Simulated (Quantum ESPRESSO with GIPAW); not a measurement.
# Off-centring in BaZrO3 seen by 17O

In the cubic cell the series varies the shift of Zr along [001] from the centre of its octahedron, all other atoms held. GIPAW with PBEsol and plane-wave PAW files from pslibrary 1.0.0 recipes (Ba spn, Zr spn, O n), cutoffs 55 and 330 Ry, a 6×6×6 mesh in every shielding run (Quantum ESPRESSO with GIPAW, a patched development version), without spin-orbit coupling. The atoms are held where the series puts them. The cells were built for this series from an entry of the Crystallography Open Database for this compound, not from a prototype; it need not be the form that is stable at ambient conditions. The shielding is averaged over all O atoms of the cell.

One member of the series, BaZrO3 (P4mm) at 0.12 Å, as used in the shielding run:

```xyz
5
Lattice="4.1913 0.0000 0.0000 0.0000 4.1913 0.0000 0.0000 0.0000 4.1913" Properties=species:S:1:pos:R:3 pbc="T T T"
Ba    0.0000    0.0000    0.0000
Zr    2.0957    2.0957    2.2157
O     2.0957    2.0957    0.0000
O     2.0957    0.0000    2.0957
O     0.0000    2.0957    2.0957
```

```
shift d (Å)  d² (Å²)  mean σ_iso of O (ppm)
          0   0.0000                -179.75
       0.03   0.0009                -179.69
       0.06   0.0036                -179.48
       0.09   0.0081                -179.06
       0.12   0.0144                      ?
       0.15   0.0225                -177.46
       0.18   0.0324                -176.36
       0.21   0.0441                -175.19
       0.24   0.0576                -174.05
```

**Task.** Fit mean σ_iso of O against x, the square of the shift in Å²; judge whether a straight line is enough, and predict the withheld row (x = 0.0144 Å²).

1. The 8 known rows give Σx = 0.1692, Σy = -1421.04, Σx² = 0.00689796 and Σxy = -29.716308.

2. Slope b = (nΣxy − ΣxΣy)/(nΣx² − (Σx)²) = 102.03 and intercept a = (Σy − bΣx)/n = -179.788 ppm.

3. Residuals y − a − bx, in the order of the table: +0.04, +0.01, -0.06, -0.10, +0.03, +0.12, +0.10, -0.14 ppm; r.m.s. 0.086 ppm, R² = 0.998. A quadratic term would give an r.m.s. of 0.068 ppm; with that gain the simpler line is kept.

4. At x = 0.0144 Å², inside the fitted range, the line gives -178.32 ppm.

5. The run gives -178.38 ppm. The line misses by +0.06 ppm; that is within twice the r.m.s. of the fit.

On the line the mean σ_iso of O rises by 1.0 ppm for 0.01 Å² of d². The cubic cell has a mirror across the shift, so a quantity of the moved atom, or a mean over an element, is even in d: hence the fit against d². The macroscopic shape term is left out. It is common to all sites of a cell; for a sphere, judged roughly from the xx and yy parts of the valence susceptibility, it lies between 5.7 and 6.6 ppm in these runs.

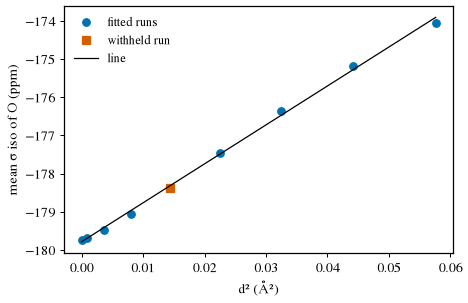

mean σ_iso of O against d².

Wall times in the study that this comes from, which may hold more runs than are used here (PBEsol, BaZrO3, 5 atoms, k-mesh 6×6×6, cutoff 55 Ry), on shared hosts:

| program | run | hardware | runs | wall time |
| --- | --- | --- | --- | --- |
| Quantum ESPRESSO's pw.x | SCF | 4 MPI ranks of Arm Neoverse N1 | 2 | 80 s to 2.7 min each |
| Quantum ESPRESSO's gipaw.x | NMR shieldings | 4 MPI ranks of Arm Neoverse N1 | 1 | 13 min |
| Quantum ESPRESSO's pw.x | SCF | 4 MPI ranks of Arm Neoverse V1 | 8 | 42 to 91 s each |
| Quantum ESPRESSO's gipaw.x | NMR shieldings | 4 MPI ranks of Arm Neoverse V1 | 4 | 7.7 to 7.8 min each |
| Quantum ESPRESSO's pw.x | SCF | 4 MPI ranks of Arm Neoverse V2 | 8 | 22 to 60 s each |
| Quantum ESPRESSO's gipaw.x | NMR shieldings | 4 MPI ranks of Arm Neoverse V2 | 4 | 3 to 6 min each |

Each time is that of one step. Some steps read the files of earlier runs, which need not all be listed here.

[Logs are printed without paths, hosts, clocks, repeated set-up lines and the standing remarks that a program may print on its own settings, such as how far it seeks lower states.]

[Hosts, paths, dates, database ids (printed as entryN), source tags and the programs' standing remarks are cut or masked in the printed files.]

[This study's Quantum ESPRESSO runs used a patched development version (8.0dev).]
